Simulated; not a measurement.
# Electron bands of Cs₃Pb₂Br₇

A slab with the composition Cs₃Pb₂Br₇, 12.1 Å thick, a = 5.870 Å in the plane. These bands were taken from a PBE calculation with spin–orbit coupling by the program (a plane-wave cutoff of 650 eV and 6 × 6 × 1 k-points). Zero is the top of the valence band.

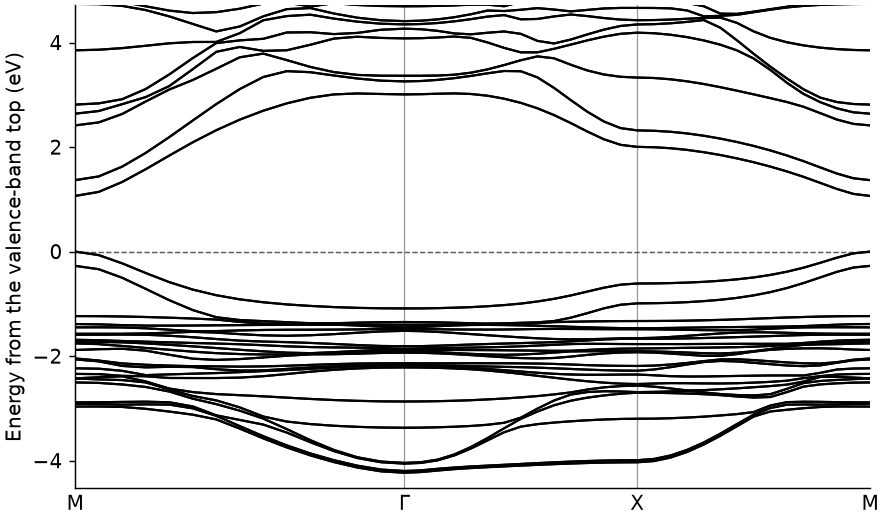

Both band edges lie at M on this path. The gap is 1.06 eV and direct on this path, to within 0.01 eV. The uppermost set of filled bands, 21 in number, spans 4.2 eV on these lines. PBE as a rule gives too small a gap, so the measured one is probably larger.

| point | highest filled (eV) | lowest empty (eV) | difference (eV) |
| --- | --- | --- | --- |
| M | 0.00 | 1.06 | 1.06 |
| Γ | −1.09 | 3.01 | 4.10 |
| X | −0.61 | 2.00 | 2.62 |

Run time: 37 min on 4 threads of Arm Neoverse V1, shared host (SCF and bands, PBE, spin-orbit, Cs3Pb2Br7, 12 atoms, k-mesh 6×6×1, cutoff 650 eV).
